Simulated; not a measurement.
CaTlCl3: single-point calculation

The run: single-point calculation of CaTlCl3 (Cm, 5 atoms in the cell). Method and program: DFT r2SCAN, scalar-relativistic, plane waves, PAW, no spin polarisation.

The structure derives from a Materials Project entry. It belongs to a series of runs on one base structure; here: bands on a fine mesh, Fermi surface.

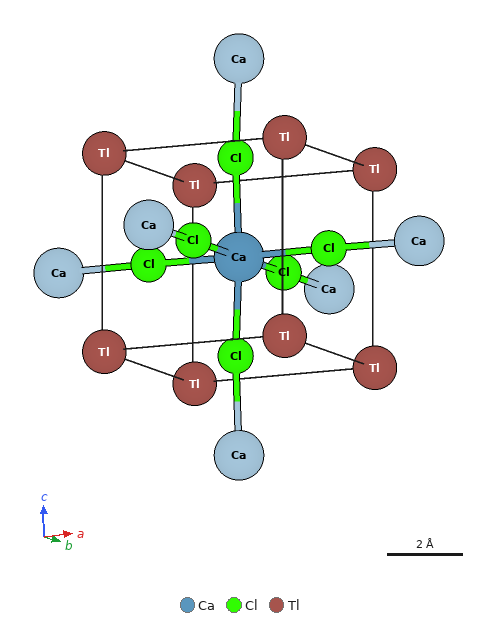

Figure 1. The structure as given in the input (ball-and-stick view of the cell of the calculation, seen at an oblique angle; neighbours outside the cell are drawn fainter). An atom can appear more than once, as a periodic image.

The input
```yaml
crystal:
  lattice:
    - [3.8176333201, -3.8192253202, 0.0]
    - [3.8176333201, 3.8192253202, 0.0]
    - [-0.0017880001, 0.0, 5.3976804526]
  atoms:
    - { symbol: Ca, position: [0.505417, 0.505417, 0.515352] }
    - { symbol: Cl, position: [0.00476, 0.503313, 0.518257] }
    - { symbol: Cl, position: [0.492979, 0.492979, 0.015365] }
    - { symbol: Cl, position: [0.503313, 0.00476, 0.518257] }
    - { symbol: Tl, position: [0.007814, 0.007814, 0.997304] }
basis:
  ecutwfc: 500
  ecutrho_ratio: 4
kpoints:
  mp_grid: { grid: [6, 6, 6] }
hamiltonian:
  xc: r2scan
scf:
  occupations: { method: gaussian, width: 0.05 }
output:
  forces: true
  stress: true
  eigenvalues: true
  eigenstates:
    nscf_kmesh: { grid: [8, 8, 8] }
    de_dk: true
    e_range: [-2.5, 6.937061813474]
  write_density: true
  write_potential: true
  elf: true
  volumetric_format: npy
```

Launched with:
```bash
dft run input.yaml --threads 8 --pin off --max-ram 15360MiB --backend cpu --events-out ev --progress --plain --runs-dir out
```

Output
```
Engine: dft, x86_64-unknown-linux-gnu
Pseudopotentials: kind: paw
Pseudopotential: Ca, paw, valence charge 10, recommended cutoff 500 eV (meta_gga), Ca.paw
Pseudopotential: Cl, paw, valence charge 7, recommended cutoff 500 eV (meta_gga), Cl.paw
Pseudopotential: Tl, paw, valence charge 13, recommended cutoff 500 eV (meta_gga), Tl.paw
Functional definition: r2SCAN
  parameter k0 = 0.174
  parameter k1 = 0.065
  parameter a1 = 4.9479
  exchange = r2scan_x(k0 = k0, k1 = k1, a1 = a1)
  correlation = r2scan_c
Crystal: 5 atoms, lattice volume = 157.401 Å³
Basis set: ecut = 500 eV, 3911 PW (Γ), exchange–correlation on 160×160×160 points (64 copies of the dense FFT grid, shifted against one another)
Bands: 27, of which v1, the nominal top of the filled ones, is band 22 counted from 1 (21 counted from 0)
Symmetry: 2 space group operations
Space group: Cm (ITA 8), of the structure as read, at distance tolerance 5.4e-5 Å
k-points: 68 of 216 (time reversal used)
Non-local potential: Ca, projectors of the file, l = 0: 3, l = 1: 2, l = 2: 2
Non-local potential: Cl, projectors of the file, l = 0: 2, l = 1: 2, l = 2: 2
Non-local potential: Tl, projectors of the file, l = 0: 2, l = 1: 2, l = 2: 2, l = 3: 1
PAW form: soft (Blöchl's): semilocal exchange-correlation on the pseudo side does not see the compensation charge
PAW frozen core: Ca, regenerated for the run's functional (the file was generated under x = pbe(κ = 0.804, μ = 0.2195149727645171), c = pbe(β = 0.06672455060314922))
PAW frozen core: Cl, regenerated for the run's functional (the file was generated under x = pbe(κ = 0.804, μ = 0.2195149727645171), c = pbe(β = 0.06672455060314922))
PAW frozen core: Tl, regenerated for the run's functional (the file was generated under x = pbe(κ = 0.804, μ = 0.2195149727645171), c = pbe(β = 0.06672455060314922))
PAW one-centre angular grid: Ca, 302 points (default); XC on 160 Gauss nodes
PAW one-centre angular grid: Cl, 302 points (default); XC on 160 Gauss nodes
PAW one-centre angular grid: Tl, 590 points (default); XC on 160 Gauss nodes
Initial density: superposition of atomic densities (neutral atoms: chi_scale 0, normalization atom), corrected by the library's trained network
Initial wavefunctions: pseudopotential atomic-orbital guess
Functional: x = r2scan, c = r2scan; τ floored in thin density (d = 2e-4 eV/Å³)
SCF iter   1: F=—  HF=-16541.240738 eV  |F-HF|=—  |Δ(HF+E_count)|=         —  Δρ=5.12e-3  dr2=2.65e-2  dr2_τ=9.38e-3  ethr=1.77e-3  ⟨swp⟩=9.6  Hψ=9941  notcnv=0
preconditioner: auto → Resta (q_TF=auto, 2.206 Å⁻¹)  ε∞=3.3  [insulator: Δε(μ)=4.454 eV  Ē_g=11.798 eV  σ=0.050 eV  W_gap=1.00  n_scr=26 (ndim 8)  ℏωp=17.8 eV  f_vac=0.038  D(μ)=0.00/eV (n_scr^D=0)  ε∞_Penn≈3.3]
SCF iter   2: F=—  HF=-16541.283152 eV  |F-HF|=—  |Δ(HF+E_count)|=   4.24e-2  Δρ=2.29e-3  dr2=5.22e-3  dr2_τ=3.88e-4  ethr=6.03e-5  ⟨swp⟩=2.1  Hψ=4091  notcnv=0  defer=67
SCF iter   3: F=—  HF=-16541.282269 eV  |F-HF|=—  |Δ(HF+E_count)|=   8.83e-4  Δρ=4.96e-4  dr2=3.23e-4  dr2_τ=3.03e-5  ethr=1.19e-5  ⟨swp⟩=2.0  Hψ=3471  notcnv=0  defer=67
SCF iter   4: F=—  HF=-16541.282280 eV  |F-HF|=—  |Δ(HF+E_count)|=   1.07e-5  Δρ=7.04e-5  dr2=1.31e-5  dr2_τ=1.71e-6  ethr=7.34e-7  ⟨swp⟩=2.2  Hψ=2488  notcnv=0  defer=67
SCF iter   5: F=—  HF=-16541.282284 eV  |F-HF|=—  |Δ(HF+E_count)|=   4.03e-6  Δρ=2.43e-5  dr2=8.91e-7  dr2_τ=8.72e-8  ethr=2.99e-8  ⟨swp⟩=3.0  Hψ=3237  notcnv=0  defer=67
SCF iter   6: F=—  HF=-16541.282282 eV  |F-HF|=—  |Δ(HF+E_count)|=   1.55e-6  Δρ=5.01e-6  dr2=3.52e-8  dr2_τ=5.05e-9  ethr=2.03e-9  ⟨swp⟩=2.0  Hψ=2976  notcnv=0  defer=67
SCF iter   7: F=—  HF=-16541.282282 eV  |F-HF|=—  |Δ(HF+E_count)|=   3.42e-8  Δρ=1.09e-6  dr2=2.20e-9  dr2_τ=2.32e-10  ethr=7.99e-11  ⟨swp⟩=2.0  Hψ=2795  notcnv=0  defer=67
SCF iter   8: F=—  HF=-16541.282282 eV  |F-HF|=—  |Δ(HF+E_count)|=   2.38e-9  Δρ=2.12e-7  dr2=4.39e-11  dr2_τ=1.53e-11  ethr=4.99e-12  ⟨swp⟩=2.0  Hψ=2993  notcnv=0  defer=67
SCF iter   9: F=-16541.282282 eV  HF=-16541.282282 eV  |F-HF|=7.28e-12  |Δ(HF+E_count)|=  3.64e-11  Δρ=3.41e-8  dr2=1.85e-12  dr2_τ=1.34e-13  ethr=1.00e-12  ⟨swp⟩=11.7  Hψ=9718  notcnv=0
SCF 1 converged in 9 iterations: F = -16541.282282 eV  dr2 = 1.85e-12
  greatest PAW one-centre occupation: 0.995 electrons in one spin orbital (limit 2), on the Ca atom at site 0 (counted from 0), in its partial waves of l = 0
```

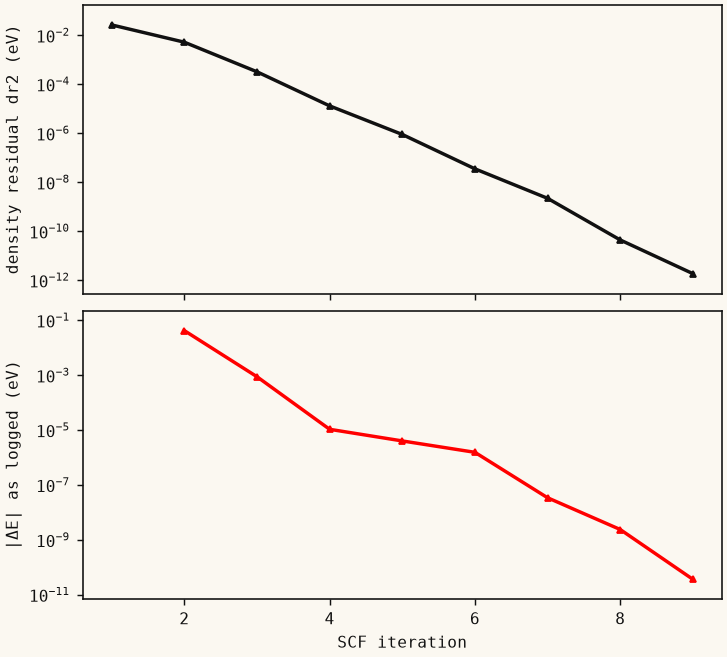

Figure 2. Convergence of the self-consistent field: density residual dr2 and size of the energy change against the SCF iteration. The residual falls at every step.

```
NSCF: frozen V_eff on 150 k-points
SCF converged after 9 iterations
Free energy (F): -16541.282282 eV
Harris-Foulkes:  -16541.282282 eV  (|F-HF|=7.28e-12)
Internal energy: -16541.282282 eV  (E = F + TS)
E sigma→0 (E₀):  -16541.282282 eV
Fermi energy:    3.697419 eV
--- Per-component energies (eV) ---
  E_band       = -332.009442
  E_kinetic    = 1091.355910
  E_local      = -2785.642411  (includes V_loc(G=0)·N_el)
  E_nonlocal   = 466.041697
  E_hartree    = 964.596639
  E_xc         = -668.543924
  E_vxc        = -756.110111  (∫ρ·V_xc dr)
  E_paw        = -13052.543596  (= ΣΔE_a)
  E_vpaw       = -322.518794  (= ΣTr[D̂ρ^β])
  E_aug_tail   = 0.000125  (compensation charges beyond the density's cutoff)
  E_vtau       = 45.670892  (kinetic-family band-sum trace: ∫τ·v_τ [+ j·A + Jᵃ·Aᵃ] dr)
  E_ewald      = -2556.956597
  E_core_change = 0.409875  (= ΣΔE_core)
  E_smearing   = -0.000000  (= −TS)
  E_closure    = -0.000000  (closes the sum)
  Σ components = -16541.282282   (vs F -16541.282282, Δ=0.00e0)
--- Forces (eV/Å), atoms counted from 1 ---
  atom   1  Ca    -0.02192396    -0.00000000    -0.02018428
  atom   2  Cl    -0.02237330     0.02455301     0.03121222
  atom   3  Cl     0.01903992    -0.00000000     0.00428654
  atom   4  Cl    -0.02237330    -0.02455301     0.03121222
  atom   5  Tl     0.04834005    -0.00000000    -0.04662024
  max |Σ_I F_I| component: 7.09e-4 eV/Å
--- Stress (GPa, compression-positive) ---
       -0.937384       0.000000       0.005592
        0.000000      -0.932995      -0.000000
        0.005592      -0.000000      -0.924172
  P = ⅓ Tr σ = -0.9315 GPa (-9.315 kbar)
--- Band table (eV; the first three rows and the last of 68) ---
  k-point 0: bands = ["-38.0822", "-18.2515", "-18.2512", "-18.2507", "-11.9649", "-11.5987", "-11.5932", "-8.1549", "-8.1539", "-8.1518", "-8.1512", "-8.1509", "-1.6114", "-0.2310", "-0.2305", "-0.2244", "0.9494", "0.9522", "0.9533", "1.1197", "1.1233", "1.1277", "7.7361", "7.7512", "7.7944", "7.8017", "7.8715"]
  k-point 1: bands = ["-38.0822", "-18.2607", "-18.2513", "-18.2511", "-11.9320", "-11.5975", "-11.5851", "-8.1553", "-8.1537", "-8.1526", "-8.1520", "-8.1510", "-1.7067", "-0.1963", "-0.1794", "-0.1643", "0.8829", "0.8946", "0.9409", "1.0395", "1.0949", "1.0993", "7.1246", "7.5427", "7.5611", "7.8213", "8.1874"]
  k-point 2: bands = ["-38.0821", "-18.2803", "-18.2511", "-18.2509", "-11.8692", "-11.5949", "-11.5654", "-8.1581", "-8.1544", "-8.1538", "-8.1516", "-8.1506", "-1.8583", "-0.2618", "-0.0472", "-0.0412", "0.7010", "0.7100", "0.8888", "1.0445", "1.0902", "1.0943", "6.2644", "7.3127", "7.3312", "7.8621", "8.7320"]
  k-point 67: bands = ["-38.0816", "-18.2899", "-18.2898", "-18.2891", "-11.5491", "-11.5489", "-11.5431", "-8.1497", "-8.1489", "-8.1462", "-8.1458", "-8.1453", "-1.5367", "-1.1409", "-0.3135", "-0.3132", "-0.2924", "0.0906", "0.0996", "1.4694", "1.4749", "1.4788", "7.5102", "7.5107", "7.5213", "9.6802", "9.6962"]
--- Fermi surface from the table of eigenstates not read: on its mesh, or on one of the eight of every second point, the electrons fill whole bands (an insulator's do; a metal wants a denser output.eigenstates.nscf_kmesh) ---
```

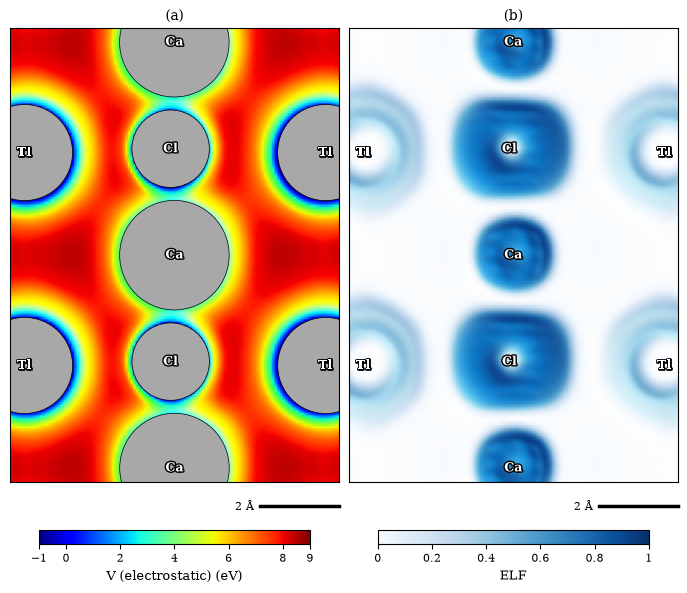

Figure 3. (a) electrostatic potential energy of an electron; (b) electron localisation function on the (010) plane of the conventional cell. Grey discs, where drawn, cover atomic cores. Atoms in the plane: Ca, Cl and Tl. The strong features right at Ca lie inside the PAW spheres (semicore, d or f shells) and say nothing about bonding. Outside the cores the potential energy rises away from the atoms and is highest about 2.1 Å from the nearest atoms; outside the discs it spans about 9 eV, and its zero is arbitrary. Core electrons are frozen (PAW), so the fields are smoothed inside the atomic spheres.

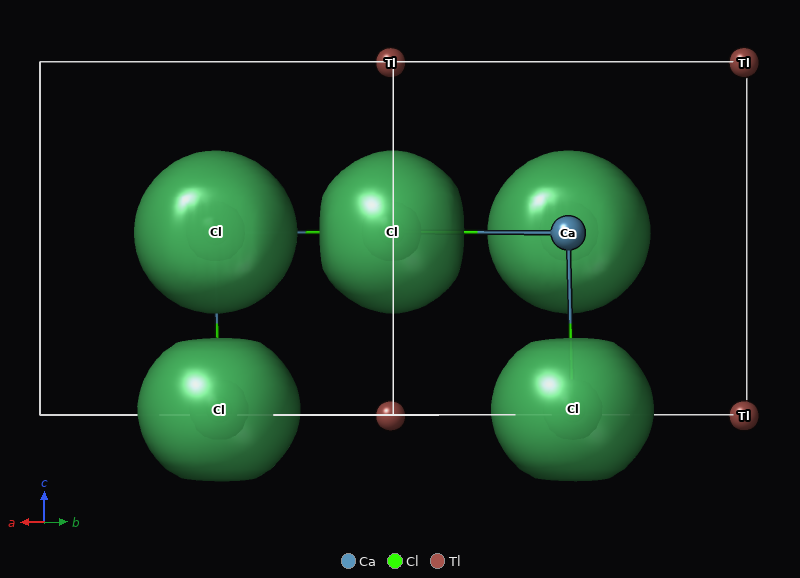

Figure 4. Isosurface of the ELF at 0.75 (green), seen along [110]. Only the valence region is drawn (cores and ρ < 0.01 e/Å³ removed). Sticks mark near contacts. The outline is the cell set on symmetry axes. Along the contacts the grid gives the following. Ca–Cl (2.70 Å): the ELF is about 0.25 at the midpoint (two separate closed shells).

Summary

| quantity | value |
| --- | --- |
| outcome | converged |
| space group (tolerance 0.01 Å) | Cm (8) |
| electrons treated | 44 |
| free energy | −16541.2823 eV |
| Fermi energy | 3.697 eV |
| gap on the k-point mesh | 4.44 eV |
| pressure | −0.93 GPa |
| largest force (length of the vector) | 0.067 eV/Å |
| hardware | 8 threads of Intel Xeon (Granite Rapids), 32 GiB of memory available, shared host |
| wall time | 12 s (CPU time 85 s) |
| peak memory | 1.1 GiB |

Remarks

Spin–orbit coupling is left out, which matters for Tl.
